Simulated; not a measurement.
**Single-point calculation of Rh**

Rh (4 atoms in the cell), computed with DFT LDA, scalar-relativistic, plane waves, PAW, PAW set soft_1, no spin polarisation.

The structure derives from a Materials Project entry. Figures and captions count atoms from 1; the log counts them from 0 in places.

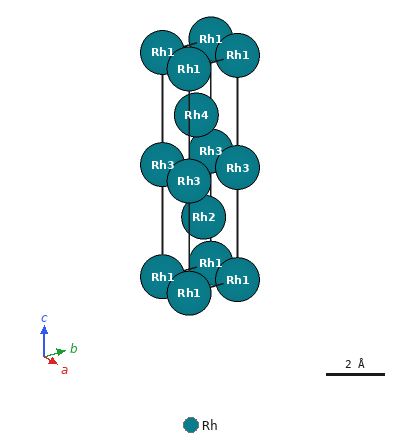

Fig. 1: The structure as given in the input (spheres-only view of the cell of the calculation, seen slightly off an axis; atoms are numbered from 1 in the order of the input). An atom can appear more than once, as a periodic image.

Input
```yaml
crystal:
  lattice:
    - [2.6307, 0.0, 0.0]
    - [-1.31535, 2.2782530297, 0.0]
    - [0.0, 0.0, 7.9735]
  atoms:
    - { symbol: Rh, position: [0.0, 0.0, 0.0] }
    - { symbol: Rh, position: [0.3333333333, 0.6666666667, 0.25] }
    - { symbol: Rh, position: [0.0, 0.0, 0.5] }
    - { symbol: Rh, position: [0.6666666667, 0.3333333333, 0.75] }
basis:
  ecutwfc: 420
kpoints:
  mp_grid: { grid: [18, 18, 6] }
hamiltonian:
  xc: lda
  pseudopotentials: { kind: paw, paw: { folder: soft_1 } }
scf:
  occupations: { method: gaussian, width: 0.15 }
output:
  forces: true
  stress: true
  eigenvalues: true
  write_density: true
  write_potential: true
  elf: true
  volumetric_format: npy
```

Launched with:
```bash
dft run input.yaml --threads 2 --pin off --max-ram 4096MiB --backend cpu --events-out ev --progress --plain --runs-dir out
```

What the program printed
```
Warning: [file] the record states the generating functional pbe (its physics header spells it `PBE`), which answers neither for hamiltonian.xc's functional nor for the lda family's — results may be inconsistent (PPs are generated against a specific XC)
Engine: dft, aarch64-unknown-linux-gnu
Pseudopotentials: kind: paw
Pseudopotential: Rh, paw, valence charge 17, recommended cutoff 420 eV (normal), [file]
Functional definition: SPW92
  exchange = slater_x
  correlation = pw_c
Crystal: 4 atoms, lattice volume = 47.788 Å³
Basis set: ecut = 420 eV, 957 PW (Γ)
Bands: 41, of which v1, the nominal top of the filled ones, is band 34 counted from 1 (33 counted from 0)
Symmetry: 24 space group operations
Space group: P63/mmc (ITA 194), of the structure as read, at distance tolerance 3.6e-5 Å
k-points: 148 of 1944
Non-local potential: Rh, projectors of the file, l = 0: 3, l = 1: 2, l = 2: 2, l = 3: 1
PAW form: soft (Blöchl's): semilocal exchange-correlation on the pseudo side does not see the compensation charge
PAW frozen core: Rh, regenerated for the run's functional, and the local potential with it (the file was generated under x = pbe(κ = 0.804, μ = 0.2195149727645171), c = pbe(β = 0.06672455060314922))
PAW one-centre angular grid: Rh, 590 points (default); XC on 64 Gauss nodes
Initial density: superposition of atomic densities (chi_scale 0.1, normalization cell)
Initial wavefunctions: pseudopotential atomic-orbital guess
Functional: x = slater, c = lda
SCF iter   1: F=—  HF=-25115.847233 eV  |F-HF|=—  |Δ(HF+E_count)|=         —  Δρ=1.22e-1  dr2=5.99e0  ethr=3.10e-3  ⟨swp⟩=5.6  Hψ=20458  notcnv=0  defer=3
preconditioner: auto → Kerker (q_TF=auto, 2.893 Å⁻¹)  [metal: Δε(μ)=0.003 eV  Ē_g=7.938 eV  σ=0.150 eV  W_gap=0.01  n_scr=24 (ndim 8)  ℏωp=32.2 eV  f_vac=0.000  D(μ)=3.82/eV (n_scr^D=50)]
SCF iter   2: F=—  HF=-25114.161678 eV  |F-HF|=—  |Δ(HF+E_count)|=    1.69e0  Δρ=5.74e-2  dr2=1.24e0  ethr=3.10e-3  ⟨swp⟩=2.0  Hψ=10638  notcnv=0  defer=108
SCF iter   3: F=—  HF=-25113.770252 eV  |F-HF|=—  |Δ(HF+E_count)|=   3.91e-1  Δρ=1.02e-2  dr2=1.89e-2  ethr=1.83e-3  ⟨swp⟩=2.0  Hψ=9489  notcnv=0  defer=108
SCF iter   4: F=—  HF=-25113.769522 eV  |F-HF|=—  |Δ(HF+E_count)|=   7.30e-4  Δρ=1.04e-3  dr2=3.85e-4  ethr=2.79e-5  ⟨swp⟩=2.2  Hψ=11329  notcnv=0  defer=103
SCF iter   5: F=—  HF=-25113.769452 eV  |F-HF|=—  |Δ(HF+E_count)|=   7.02e-5  Δρ=2.53e-4  dr2=1.52e-5  ethr=5.66e-7  ⟨swp⟩=2.2  Hψ=9374  notcnv=0  defer=103
SCF iter   6: F=—  HF=-25113.769451 eV  |F-HF|=—  |Δ(HF+E_count)|=   6.65e-7  Δρ=5.72e-5  dr2=1.26e-6  ethr=2.23e-8  ⟨swp⟩=2.6  Hψ=10994  notcnv=0  defer=103
SCF iter   7: F=-25113.769451 eV  HF=-25113.769451 eV  |F-HF|=1.49e-8  |Δ(HF+E_count)|=   1.87e-7  Δρ=1.24e-5  dr2=4.37e-8  ethr=1.47e-10  ⟨swp⟩=9.8  Hψ=40534  notcnv=0
SCF 1 converged in 7 iterations: F = -25113.769451 eV  dr2 = 4.37e-8
  greatest PAW one-centre occupation: 0.998 electrons in one spin orbital (limit 2), on the Rh atom at site 2 (counted from 0), in its partial waves of l = 0
```

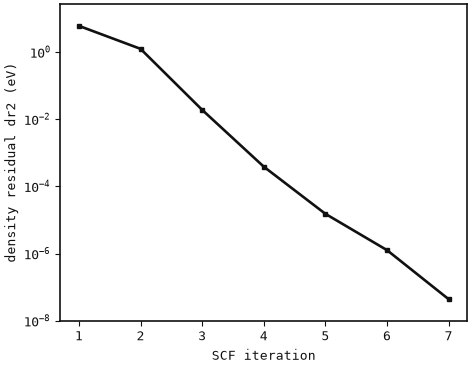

Fig. 2: Convergence of the self-consistent field: density residual dr2 against the SCF iteration. The residual falls at every step.

```
SCF converged after 7 iterations
Free energy (F): -25113.769451 eV
Harris-Foulkes:  -25113.769451 eV  (|F-HF|=1.49e-8)
Internal energy: -25113.718007 eV  (E = F + TS)
E sigma→0 (E₀):  -25113.743729 eV
Entropy (-TS):   -0.051444 eV (-12.861 meV/atom)
Fermi energy:    26.485885 eV
--- Per-component energies (eV) ---
  E_band       = -102.712606
  E_kinetic    = 2178.910613
  E_local      = -5236.414462  (includes V_loc(G=0)·N_el)
  E_nonlocal   = 1218.571902
  E_hartree    = 1968.767202
  E_xc         = -813.049940
  E_vxc        = -1025.003596  (∫ρ·V_xc dr)
  E_paw        = -13925.254057  (= ΣΔE_a)
  E_vpaw       = -1176.310300  (= ΣTr[D̂ρ^β])
  E_aug_tail   = 0.000295  (compensation charges beyond the density's cutoff)
  E_ewald      = -10507.739488
  E_core_change = 2.489928  (= ΣΔE_core)
  E_smearing   = -0.051444  (= −TS)
  E_closure    = 0.000000  (closes the sum)
  Σ components = -25113.769451   (vs F -25113.769451, Δ=0.00e0)
--- Forces (eV/Å), atoms counted from 1 ---
  atom   1  Rh     0.00000000    -0.00000000     0.00000000
  atom   2  Rh    -0.00000000    -0.00000000    -0.00000000
  atom   3  Rh     0.00000000    -0.00000000    -0.00000000
  atom   4  Rh     0.00000000     0.00000000     0.00000000
  max |Σ_I F_I| component: 1.39e-17 eV/Å
--- Stress (GPa, compression-positive) ---
       31.904348      -0.000000      -0.000000
        0.000000      31.904348      -0.000000
       -0.000000      -0.000000      72.357594
  P = ⅓ Tr σ = 45.3888 GPa (453.888 kbar)
--- Band table (eV; the first three rows and the last of 148) ---
  k-point 0: bands = ["-52.7846", "-52.6610", "-52.6337", "-52.5071", "-21.4192", "-20.7420", "-20.7387", "-20.3173", "-20.3173", "-20.2199", "-20.2199", "-20.1765", "-20.1765", "-20.0769", "-20.0769", "-20.0279", "17.3366", "18.8999", "19.3827", "19.4291", "22.1760", "22.1760", "22.2249", "22.2249", "22.9130", "22.9760", "23.0385", "23.0385", "23.1706", "23.1706", "23.3203", "24.3562", "24.3562", "25.0190", "25.0190", "26.1246", "26.1246", "27.1990", "27.1990", "27.9279", "37.6913"]
  k-point 1: bands = ["-52.7800", "-52.6855", "-52.6090", "-52.5119", "-21.3966", "-20.9191", "-20.5595", "-20.3134", "-20.3134", "-20.2357", "-20.2357", "-20.1607", "-20.1607", "-20.0810", "-20.0810", "-20.0528", "17.4271", "18.9359", "19.0919", "19.4673", "22.2234", "22.2234", "22.2619", "22.2619", "22.6657", "22.9488", "22.9488", "23.0691", "23.0691", "23.2637", "23.6197", "24.4604", "24.4604", "25.0588", "25.0588", "26.1615", "26.1615", "27.1185", "27.1185", "27.6031", "38.0614"]
  k-point 2: bands = ["-52.7666", "-52.7173", "-52.5766", "-52.5259", "-21.3300", "-21.0836", "-20.3888", "-20.3021", "-20.3021", "-20.2609", "-20.2609", "-20.1350", "-20.1350", "-20.1256", "-20.0928", "-20.0928", "17.6910", "18.6058", "19.0386", "19.3570", "22.3605", "22.3605", "22.3696", "22.3696", "22.7068", "22.7528", "22.7528", "22.8364", "22.8364", "23.1082", "24.5897", "24.6918", "24.6918", "25.0646", "25.0646", "26.3169", "26.3169", "26.7715", "26.8975", "26.8975", "39.0110"]
  k-point 147: bands = ["-52.5451", "-52.5451", "-52.5181", "-52.5181", "-21.0167", "-21.0167", "-20.9881", "-20.9881", "-20.6993", "-20.6993", "-20.6820", "-20.6820", "-20.3595", "-20.3595", "-20.3008", "-20.3008", "19.7940", "19.7940", "20.6396", "20.6396", "21.0680", "21.0680", "21.3338", "21.3338", "22.5829", "22.5829", "22.6009", "22.6009", "24.4620", "24.4620", "25.4029", "25.4029", "26.6741", "26.6741", "27.0182", "27.0182", "33.6898", "33.6898", "33.8505", "33.8505", "34.8750"]
```

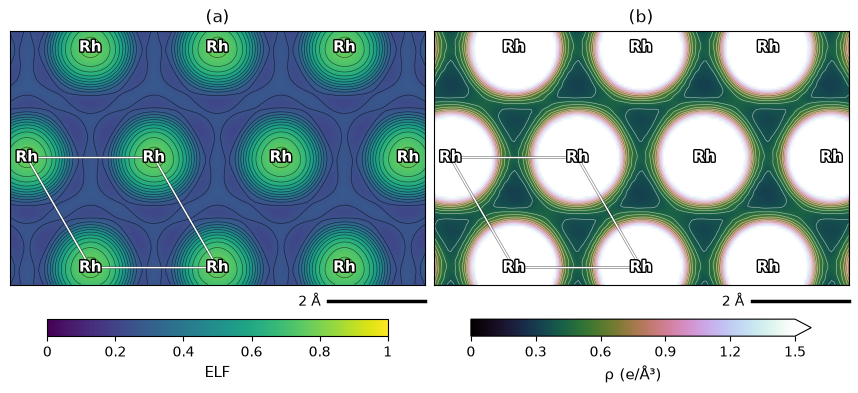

Fig. 3: (a) ELF; (b) valence charge density (pseudo) on the (001) plane of the conventional cell. Atoms in the plane: Rh. Rh–Rh (2.63 Å): ρ at the midpoint is about 0.42 e/Å³; the ELF is about 0.25 at the midpoint (no shared electron pair). Away from the nuclei the density in this plane falls to 0.31 e/Å³ at its lowest. The strong features right at Rh lie inside the PAW spheres (semicore, d or f shells) and say nothing about bonding. The fields are those of the smooth PAW valence density.

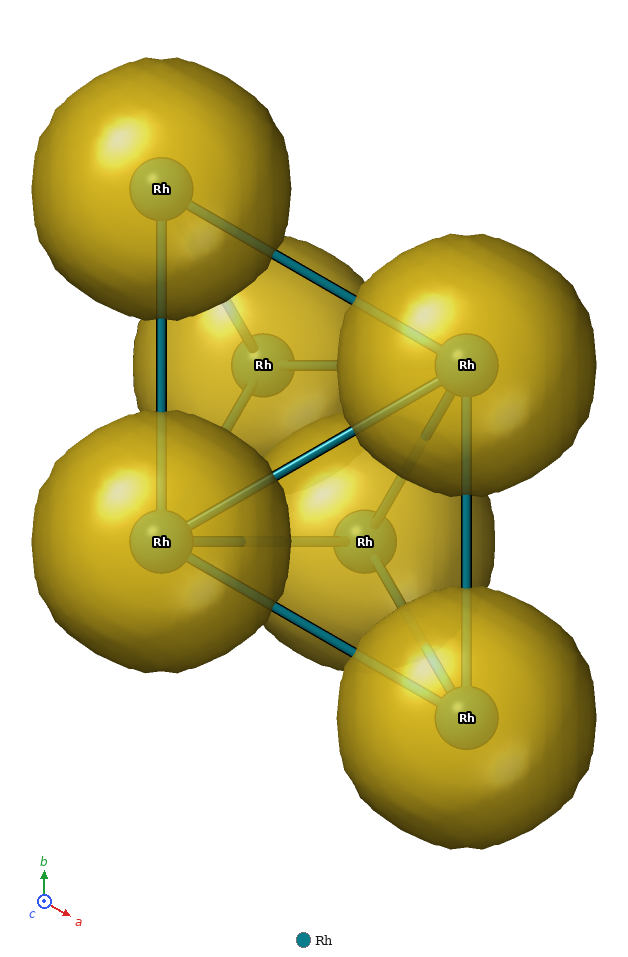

Fig. 4: Isosurface of the valence charge density (pseudo) at 0.8 e/Å³ (yellow), seen along the c axis. Sticks mark near contacts. The outline is the cell set on symmetry axes. At this value the density breaks into separate islands; it holds about 80 % of the electrons treated as valence (semicore included). It is pinched off along the Rh–Rh (2.51 Å) and Rh–Rh (2.63 Å) contacts. On the grid the lowest density along these lines, outside the cores, is 0.52 e/Å³ (Rh–Rh, 2.51 Å) and 0.43 e/Å³ (Rh–Rh, 2.63 Å).

Results in brief

- outcome: converged
- space group (tolerance 0.01 Å): P6₃/mmc (194)
- electrons treated: 68
- free energy: −25113.7695 eV
- Fermi energy: 26.486 eV
- gap on the k-point mesh: none (metallic)
- pressure: 45.39 GPa
- largest force (length of the vector): under 0.001 eV/Å
- hardware: 2 threads of Arm Neoverse N1, 98 GiB of memory available, shared host
- wall time: 16 s (CPU time 32 s)
- peak memory: 0.45 GiB

Notes

Warnings of the run: the PAW datasets were made with another functional.
